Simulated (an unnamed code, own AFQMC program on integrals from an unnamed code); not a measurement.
**N2H2 (singlet): AFQMC on the coupled-cluster ladder at scale of all distances = 1.000, cc-pVDZ**

Aim: compute N2H2 (singlet) with auxiliary-field quantum Monte Carlo on the same integrals as coupled cluster, and set the energies side by side.

The runs use the unnamed code, Gaussian basis, and an in-house AFQMC program on its integrals; all values are calculated; cc-pVDZ, frozen cores.

Plan: PBE (unrestricted); r2SCAN (unrestricted); PBE0 (unrestricted); B3LYP (unrestricted); wB97M-V (unrestricted); B2PLYP (unrestricted); CCSD(T) on RHF; CCSDT(Q) on RHF; Phaseless AFQMC, CISD trial on RHF; Phaseless AFQMC, single-determinant trial on RHF; Free-projection AFQMC, CISD trial on RHF; Phaseless AFQMC, CISD trial on RHF; Phaseless AFQMC, CISD trial on RHF; Phaseless AFQMC, first-order trial on RHF; UHF; CCSD(T) on UHF; CCSDT(Q) on UHF; Phaseless AFQMC, CISD trial on UHF; Phaseless AFQMC, single-determinant trial on UHF; Phaseless AFQMC, CISD trial on UHF; Phaseless AFQMC, CISD trial on UHF.

15 further runs of the same task are left out: 3 for a known fault of the program, 12 that didn't finish.

## Step 1: The geometry

The geometry derives from a PBE0/def2-TZVP stationary point (not a proven minimum). All distances are scaled together.

4 atoms, charge 0, spin multiplicity 1.

Atoms are counted from 1 here; the program's logs count them from 0.

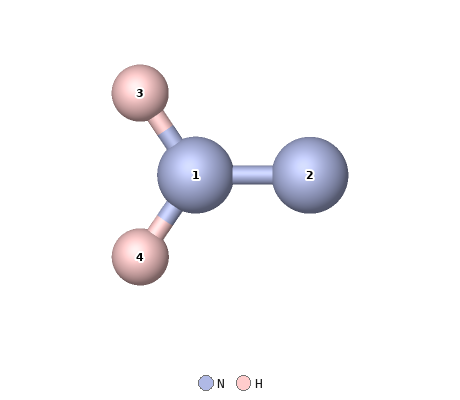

The structure; nitrogen light blue, hydrogen pink; atoms are numbered from 1 in the order of the file.

## Step 2: PBE (unrestricted)

Input file in.yaml:

```yaml
crystal:
  periodic: [false, false, false]
  atoms:
    - {symbol: N, position_ang: [0.000000, 0.000000, 0.522211]}
    - {symbol: N, position_ang: [0.000000, 0.000000, -0.681356]}
    - {symbol: H, position_ang: [0.000000, 0.865113, 1.105769]}
    - {symbol: H, position_ang: [0.000000, -0.865113, 1.105769]}
basis:
  gaussian: {orbitals: cc-pVDZ}
magnetization: {spin_polarized: true, initial_magnetization: 0}
hamiltonian: {xc: {name: PBE}}
output: {orbitals: {seedname: orbitals}}
```

Run with:

```console
dft run in.yaml --threads 1 --pin off --events-out ev --progress --plain --max-ram 1382MiB
```

Output (excerpt; [...] marks lines left out):

```text
Functional definition: PBE
  name "PBE"
  cite "Perdew, Burke & Ernzerhof, Phys. Rev. Lett. 77, 3865 (1996) doi:10.1103/PhysRevLett.77.3865"
  parent pbe
[...]
512 factors; their error is unknown
[...]
mean field -3006.41427216 eV, -110.4836866810 hartree, gradient 1.7e-6 eV, S^2 0.000000; 4 other end points of the search recorded, 0 dependent functions left out
reference -3006.41428839 eV, -110.4836872777 hartree; 8, 8 occupied and 30, 30 virtual orbitals, 512 factors
Total energy: -3006.41428839 eV, -110.4836872777 hartree
```

Wall time 0.78 s (1 thread of AMD EPYC 9R14 (Zen 4), shared host).

From the report: ⟨S²⟩ of the determinant 0.000 (pure singlet: 0.00).

## Step 3: r2SCAN (unrestricted)

Edit in.yaml of step 2 so:

```diff
@@ -10,3 +10,2 @@
 magnetization: {spin_polarized: true, initial_magnetization: 0}
-hamiltonian: {xc: {name: PBE}}
-output: {orbitals: {seedname: orbitals}}
+hamiltonian: {xc: {name: r2SCAN}}
```

Launched as before.

Output (excerpt; [...] marks lines left out):

```text
Functional definition: r2SCAN
  name "r2SCAN"
  cite "Furness, Kaplan, Ning, Perdew & Sun, J. Phys. Chem. Lett. 11, 8208 (2020) doi:10.1021/acs.jpclett.0c02405"
  cite "Furness, Kaplan, Ning, Perdew & Sun, J. Phys. Chem. Lett. 11, 9248 (2020) doi:10.1021/acs.jpclett.0c03077"
  parent r2scan
[...]
512 factors; their error is unknown
[...]
mean field -3008.14532268 eV, -110.5473016143 hartree, gradient 1.3e-6 eV, S^2 0.000000; 1 other end points of the search recorded, 0 dependent functions left out
reference -3008.14532861 eV, -110.5473018322 hartree; 8, 8 occupied and 30, 30 virtual orbitals, 512 factors
Total energy: -3008.14532861 eV, -110.5473018322 hartree
```

Wall time 1.4 s (1 thread of AMD EPYC 9R14 (Zen 4), shared host).

From the report: ⟨S²⟩ of the determinant 0.000 (pure singlet: 0.00).

## Step 4: PBE0 (unrestricted)

Edit in.yaml of step 3 so:

```diff
@@ -10,2 +10,3 @@
 magnetization: {spin_polarized: true, initial_magnetization: 0}
-hamiltonian: {xc: {name: r2SCAN}}
+hamiltonian: {xc: {name: PBE0}}
+output: {orbitals: {seedname: orbitals}}
```

The command is unchanged.

Output (excerpt; [...] marks lines left out):

```text
Functional definition: PBE0
  name "PBE0"
  cite "Adamo & Barone, J. Chem. Phys. 110, 6158 (1999) doi:10.1063/1.478522"
  cite "Perdew, Burke & Ernzerhof, Phys. Rev. Lett. 77, 3865 (1996) doi:10.1103/PhysRevLett.77.3865"
  parent pbe
[...]
359 factors; integrals over basis functions are off by at most 1.4e-3 eV
[...]
mean field -3006.42037809 eV, -110.4839110697 hartree, gradient 5.2e-6 eV, S^2 0.000000; 1 other end points of the search recorded, 0 dependent functions left out
reference -3006.42039065 eV, -110.4839115313 hartree; 8, 8 occupied and 30, 30 virtual orbitals, 359 factors
Total energy: -3006.42039065 eV, -110.4839115313 hartree
```

It took 0.48 s on 1 thread of AMD EPYC 9R14 (Zen 4), shared host.

From the report: ⟨S²⟩ of the determinant 0.000 (pure singlet: 0.00).

## Step 5: B3LYP (unrestricted)

Edit in.yaml of step 4 so:

```diff
@@ -10,3 +10,2 @@
 magnetization: {spin_polarized: true, initial_magnetization: 0}
-hamiltonian: {xc: {name: PBE0}}
-output: {orbitals: {seedname: orbitals}}
+hamiltonian: {xc: {name: B3LYP}}
```

Same command.

Output (excerpt; [...] marks lines left out):

```text
Functional definition: B3LYP
  name "B3LYP"
  cite "Stephens, Devlin, Chabalowski & Frisch, J. Phys. Chem. 98, 11623 (1994) doi:10.1021/j100096a001"
  cite "Becke, Phys. Rev. A 38, 3098 (1988) doi:10.1103/PhysRevA.38.3098"
  cite "Lee, Yang & Parr, Phys. Rev. B 37, 785 (1988) doi:10.1103/PhysRevB.37.785"
  cite "Vosko, Wilk & Nusair, Can. J. Phys. 58, 1200 (1980) doi:10.1139/p80-159"
[...]
359 factors; integrals over basis functions are off by at most 1.4e-3 eV
[...]
mean field -3009.86079415 eV, -110.6103440280 hartree, gradient 2.1e-5 eV, S^2 0.000000; 1 other end points of the search recorded, 0 dependent functions left out
reference -3009.86092220 eV, -110.6103487337 hartree; 8, 8 occupied and 30, 30 virtual orbitals, 359 factors
Total energy: -3009.86092220 eV, -110.6103487337 hartree
```

It took 0.51 s on 1 thread of AMD EPYC 9R14 (Zen 4), shared host.

From the report: ⟨S²⟩ of the determinant 0.000 (pure singlet: 0.00).

## Step 6: wB97M-V (unrestricted)

Edit in.yaml of step 5 so:

```diff
@@ -10,2 +10,3 @@
 magnetization: {spin_polarized: true, initial_magnetization: 0}
-hamiltonian: {xc: {name: B3LYP}}
+hamiltonian: {xc: {name: wB97M-V}}
+output: {orbitals: {seedname: orbitals}}
```

The command is unchanged.

Output (excerpt; [...] marks lines left out):

```text
Functional definition: wB97M-V
  name "wB97M-V"
  cite "Mardirossian & Head-Gordon, J. Chem. Phys. 144, 214110 (2016) doi:10.1063/1.4952647"
  cite "Becke, J. Chem. Phys. 107, 8554 (1997) doi:10.1063/1.475007"
  cite "Vydrov & Van Voorhis, J. Chem. Phys. 133, 244103 (2010) doi:10.1063/1.3521275"
  # Of w^i u^j: cxij and so on, Table III.
[...]
  gx(w, u) = 1 - cx + cx01*u + cx10*w
[...]
359 factors; integrals over basis functions are off by at most 1.4e-3 eV
100 factors; integrals over basis functions are off by at most 7.8e-6 eV
[...]
mean field -3008.76436299 eV, -110.5700509260 hartree, gradient 2.8e-5 eV, S^2 0.000000; 1 other end points of the search recorded, 0 dependent functions left out
reference -3008.76438490 eV, -110.5700517312 hartree; 8, 8 occupied and 30, 30 virtual orbitals, 359 factors
Total energy: -3008.76438490 eV, -110.5700517312 hartree
```

It took 1.4 s on 1 thread of AMD EPYC 9R14 (Zen 4), shared host.

From the report: ⟨S²⟩ of the determinant 0.000 (pure singlet: 0.00).

## Step 7: B2PLYP (unrestricted)

Edit in.yaml of step 6 so:

```diff
@@ -10,3 +10,3 @@
 magnetization: {spin_polarized: true, initial_magnetization: 0}
-hamiltonian: {xc: {name: wB97M-V}}
-output: {orbitals: {seedname: orbitals}}
+hamiltonian: {xc: {name: B2PLYP}}
+correlation: {electrons: outside_noble_gas}
```

Same command.

Output (excerpt; [...] marks lines left out):

```text
Functional definition: B2PLYP
  name "B2PLYP"
  cite "Grimme, J. Chem. Phys. 124, 034108 (2006) doi:10.1063/1.2148954"
  cite "Becke, Phys. Rev. A 38, 3098 (1988) doi:10.1103/PhysRevA.38.3098"
  cite "Lee, Yang & Parr, Phys. Rev. B 37, 785 (1988) doi:10.1103/PhysRevB.37.785"
[...]
359 factors; integrals over basis functions are off by at most 1.4e-3 eV
[...]
mean field -3004.02367119 eV, -110.3958337159 hartree, gradient 1.1e-6 eV, S^2 0.000000; 2 other end points of the search recorded, 0 dependent functions left out
2 core orbitals not correlated: weight in the atoms' cores, before any rotation towards them, 1.000 or more for the frozen orbitals, at most 0.000 for the correlated occupied ones
reference -3004.02375586 eV, -110.3958368275 hartree; 6, 6 occupied and 30, 30 virtual orbitals, 359 factors
second order -10.64505185 eV of doubles, -0.00000000 eV of singles
Total energy: -3006.89791986 eV, -110.5014604063 hartree
```

Wall time 1.2 s (1 thread of AMD EPYC 9R14 (Zen 4), shared host).

From the report: ⟨S²⟩ of the determinant 0.000 (pure singlet: 0.00).

## Step 8: CCSD(T) on RHF

Edit in.yaml of step 7 so:

```diff
@@ -9,4 +9,3 @@
   gaussian: {orbitals: cc-pVDZ}
-magnetization: {spin_polarized: true, initial_magnetization: 0}
-hamiltonian: {xc: {name: B2PLYP}}
-correlation: {electrons: outside_noble_gas}
+magnetization: {spin_polarized: false}
+correlation: {method: ccsd_t, electrons: outside_noble_gas, hamiltonian_folder: ham}
```

Same command.

Output (excerpt; [...] marks lines left out):

```text
Functional definition: HF
  name "HF"
  cite "Fock, Z. Phys. 61, 126 (1930) doi:10.1007/BF01340294"
  parent pbe
[...]
359 factors; integrals over basis functions are off by at most 1.4e-3 eV
[...]
mean field -2992.60717170 eV, -109.9762850978 hartree, gradient 9.0e-7 eV, S^2 0.000000; 0 other end points of the search recorded, 0 dependent functions left out; unrestricted orbitals would lower it
[...]
reference -2992.60717170 eV, -109.9762850978 hartree; 6, 6 occupied and 30, 30 virtual orbitals, 359 factors
second order -8.53674819 eV of doubles, -0.00000000 eV of singles
cycle   1  -8.78893775 eV  change   -2.5e-1 eV  update   8.0e-2
[...]
cycle  10  -9.15676844 eV  change    2.0e-6 eV  update   8.8e-6
perturbative correction -0.29020273 eV, -0.0106647536 hartree
Total energy: -3002.05414286 eV, -110.3234548848 hartree
```

Wall time 0.24 s (1 thread of AMD EPYC 9R14 (Zen 4), shared host).

From the report: correlation -9.4470 eV; T1 0.022; largest double amplitude 0.10.

This run also writes the integrals to the folder ham.

## Step 9: CCSDT(Q) on RHF

Edit in.yaml of step 8 so:

```diff
@@ -10,2 +10,2 @@
 magnetization: {spin_polarized: false}
-correlation: {method: ccsd_t, electrons: outside_noble_gas, hamiltonian_folder: ham}
+correlation: {method: ccsdt_q, electrons: outside_noble_gas}
```

Same command.

Output (excerpt; [...] marks lines left out):

```text
Functional definition: HF
  name "HF"
  cite "Fock, Z. Phys. 61, 126 (1930) doi:10.1007/BF01340294"
  parent pbe
[...]
706 factors; integrals over basis functions are off by at most 2.1e-7 eV
[...]
mean field -2992.60720241 eV, -109.9762862267 hartree, gradient 9.0e-7 eV, S^2 0.000000; 0 other end points of the search recorded, 0 dependent functions left out; unrestricted orbitals would lower it
[...]
reference -2992.60720241 eV, -109.9762862267 hartree; 6, 6 occupied and 30, 30 virtual orbitals, 706 factors
second order -8.53676021 eV of doubles, -0.00000000 eV of singles
cycle   1  -8.78892286 eV  change   -2.5e-1 eV  update   9.0e-2
[...]
cycle  16  -9.46072833 eV  change    1.2e-7 eV  update   9.7e-7
perturbative correction -0.02750771 eV, -0.0010108899 hartree
Total energy: -3002.09543846 eV, -110.3249724702 hartree
```

It took 2.8 s on 1 thread of AMD EPYC 9R14 (Zen 4), shared host.

From the report: correlation -9.4882 eV; T1 0.023; largest double amplitude 0.11.

## Step 10: Phaseless AFQMC, CISD trial on RHF

It reads the integrals that the CCSD(T) run on this determinant wrote.

Run with:

```console
afqmc ham --method phaseless --trial cisd --walkers 60 --populations 1 --least-time 40 --time-step 0.005 --steps-per-block 50 --equilibration-blocks 28 --max-blocks 300 --target-error 0.00042 --factor-cut 1e-05 --seed 7948 --release-times 0.24,0.51,0.99,1.62,2.4 --release-step 0.03 --release-every 4 --taylor-order 6
```

Output:

```text
orbitals 36  electrons 6 6  factors 283 of 359
reference energy -109.97628510 Eh
CCSD correlation -0.33650523 Eh in 12 cycles, weight of the determinant in the CISD state 0.8822
energy of the start -110.312790 Eh
 block  time / (1/Eh)  mean weight  energy / Eh
     1     0.250  1.0011  -110.308484
     2     0.500  0.9976  -110.319460
     3     0.750  1.0002  -110.315478
     4     1.000  1.0007  -110.323549
     5     1.250  1.0020  -110.318967
     6     1.500  0.9996  -110.324334
     7     1.750  0.9983  -110.326776
     8     2.000  0.9991  -110.320711
     9     2.250  0.9994  -110.315145
    10     2.500  1.0018  -110.322700
    17     4.250  1.0008  -110.326249
    25     6.250  1.0017  -110.329306
    33     8.250  0.9993  -110.328494
    41    10.250  0.9983  -110.319432
    49    12.250  1.0003  -110.325135
    57    14.250  0.9980  -110.321820
    65    16.250  1.0020  -110.330675
    73    18.250  1.0014  -110.319515
    81    20.250  0.9981  -110.318736
    89    22.250  0.9997  -110.324859
    97    24.250  0.9979  -110.319586
   105    26.250  0.9985  -110.324415
   113    28.250  0.9991  -110.332345
   121    30.250  1.0015  -110.319688
   129    32.250  0.9992  -110.323189
   137    34.250  0.9992  -110.325261
   145    36.250  1.0004  -110.315728
   153    38.250  0.9982  -110.337819
   161    40.250  1.0001  -110.312666
   169    42.250  1.0024  -110.317142
   177    44.250  1.0024  -110.330850
   185    46.250  0.9983  -110.328431
   193    48.250  1.0026  -110.324938
   201    50.250  1.0018  -110.325800
   209    52.250  1.0000  -110.334078
   217    54.250  0.9971  -110.336149
   225    56.250  0.9955  -110.343006
   233    58.250  0.9983  -110.321660
   241    60.250  0.9999  -110.312865
   249    62.250  0.9996  -110.320438
   257    64.250  0.9980  -110.318373
   265    66.250  0.9994  -110.321777
   273    68.250  0.9974  -110.323298
   281    70.250  0.9991  -110.320303
   289    72.250  1.0022  -110.315842
   297    74.250  0.9979  -110.320254
   305    76.250  1.0009  -110.321201
   313    78.250  0.9997  -110.317738
   321    80.250  1.0008  -110.319341
blocks merged  error / Eh  count
     1  0.000376  300
     2  0.000440  150
     4  0.000486  75
     8  0.000521  37
    16  0.000558  18
    32  0.000548  9
released: time / (1/Eh)  energy / Eh  error  mean overlap
  0.24  -110.324907  0.000636  0.9993
  0.51  -110.325712  0.000622  0.9976
  0.99  -110.325453  0.000634  0.9841
  1.62  -110.324370  0.000705  1.0140
  2.40  -110.325433  0.001286  1.0060
energy -110.324313 +/- 0.000558 Eh
```

Energy -3002.0775 ± 0.0152 eV. Caveats: constraint bias not in the error.

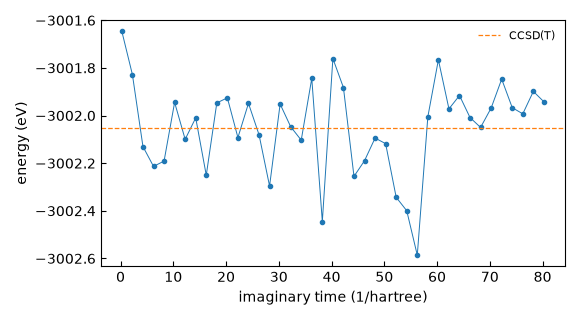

Block energies along the walk.

## Step 11: Phaseless AFQMC, single-determinant trial on RHF

It reads the integrals that the CCSD(T) run on this determinant wrote.

Run with:

```console
afqmc ham --method phaseless --trial hf --walkers 120 --populations 1 --least-time 40 --time-step 0.005 --steps-per-block 20 --equilibration-blocks 112 --max-blocks 600 --target-error 0.00126 --factor-cut 1e-05 --seed 2980 --taylor-order 6
```

Output:

```text
orbitals 36  electrons 6 6  factors 283 of 359
reference energy -109.97628510 Eh
CCSD correlation -0.33650523 Eh in 12 cycles, weight of the determinant in the CISD state 0.8822
energy of the start -109.976285 Eh
 block  time / (1/Eh)  mean weight  energy / Eh
     1     0.100  1.0003  -110.068812
     2     0.200  1.0015  -110.121886
     3     0.300  1.0017  -110.164835
     4     0.400  1.0022  -110.189174
     5     0.500  1.0030  -110.205925
     6     0.600  1.0031  -110.260495
     7     0.700  1.0036  -110.274118
     8     0.800  0.9989  -110.275979
     9     0.900  1.0005  -110.273504
    10     1.000  1.0010  -110.285373
    18     1.800  1.0019  -110.342808
    35     3.500  1.0005  -110.287203
    52     5.200  1.0007  -110.285444
    69     6.900  1.0008  -110.336190
    86     8.600  1.0010  -110.281677
   103    10.300  1.0036  -110.291874
   120    12.000  0.9999  -110.302117
   137    13.700  0.9983  -110.349828
   154    15.400  1.0022  -110.303505
   171    17.100  0.9989  -110.308932
   188    18.800  0.9995  -110.329526
   205    20.500  0.9992  -110.297201
   222    22.200  0.9999  -110.335270
   239    23.900  1.0010  -110.345586
   256    25.600  1.0001  -110.339004
   273    27.300  0.9980  -110.335506
   290    29.000  1.0020  -110.375866
   307    30.700  1.0013  -110.300445
   324    32.400  1.0010  -110.296398
   341    34.100  1.0004  -110.309236
   358    35.800  1.0030  -110.332204
   375    37.500  1.0032  -110.339870
   392    39.200  1.0012  -110.352402
   409    40.900  0.9996  -110.296384
   426    42.600  1.0007  -110.264158
   443    44.300  0.9999  -110.317870
   460    46.000  1.0001  -110.301313
   477    47.700  1.0003  -110.352856
   494    49.400  1.0001  -110.339608
   511    51.100  0.9979  -110.321135
   528    52.800  1.0008  -110.319770
   545    54.500  0.9987  -110.318477
   562    56.200  0.9991  -110.315404
   579    57.900  1.0010  -110.455487
   596    59.600  1.0010  -110.341165
   613    61.300  0.9995  -110.338630
   630    63.000  0.9977  -110.330162
   647    64.700  0.9981  -110.321908
   664    66.400  0.9957  -110.298890
   681    68.100  1.0018  -110.320856
   698    69.800  1.0021  -110.382756
blocks merged  error / Eh  count
     1  0.001321  600
     2  0.001762  300
     4  0.002370  150
     8  0.003055  75
    16  0.003862  37
    32  0.003772  18
    64  0.003241  9
energy -110.328176 +/- 0.003862 Eh
```

Energy -3002.1826 ± 0.1051 eV. The run doesn't count as converged. Caveats: constraint bias not in the error; error above the target.

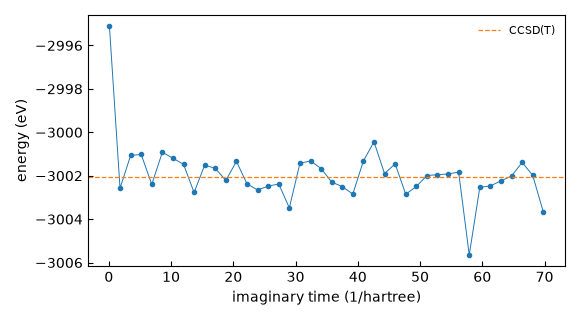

Block energies along the walk.

## Step 12: Free-projection AFQMC, CISD trial on RHF

It reads the integrals that the CCSD(T) run on this determinant wrote.

Run with:

```console
afqmc ham --method free --trial cisd --walkers 60 --time-step 0.03 --max-blocks 80 --target-error 0.00042 --factor-cut 1e-05 --seed 7924 --times 0,0.21,0.42,0.81,1.2,1.8,2.4,3 --taylor-order 8
```

Output:

```text
orbitals 36  electrons 6 6  factors 283 of 359
reference energy -109.97628510 Eh
CCSD correlation -0.33650523 Eh in 12 cycles, weight of the determinant in the CISD state 0.8822
repeat  energy at the last time / Eh  error
    10  -110.330664  0.003993
    20  -110.327575  0.002758
    30  -110.326350  0.001885
    40  -110.324761  0.001545
    50  -110.325031  0.001404
    60  -110.325112  0.001318
    70  -110.325461  0.001210
    80  -110.325970  0.001094
time / (1/Eh)  energy / Eh  error  mean overlap
  0.00  -110.313843  0.000639  1.1359
  0.21  -110.320212  0.000474  1.1374
  0.42  -110.322862  0.000468  1.1378
  0.81  -110.324453  0.000511  1.1349
  1.20  -110.325414  0.000610  1.1296
  1.80  -110.326275  0.000797  1.1355
  2.40  -110.325509  0.000853  1.1067
  3.00  -110.325970  0.001094  1.0990
energy -110.325970 +/- 0.001094 Eh
```

Energy -3002.1226 ± 0.0298 eV. Caveats: remainder of the start not in the error; error above the target.

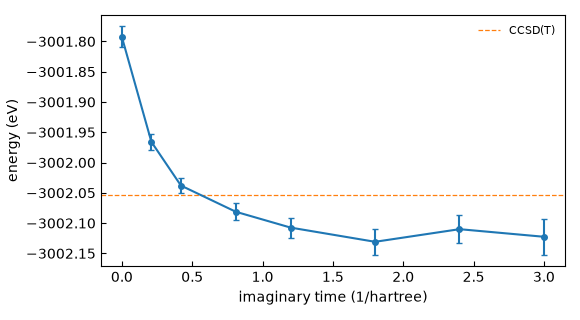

Energy against projection time, with error bars.

(Part 1 of 3 ends here.)
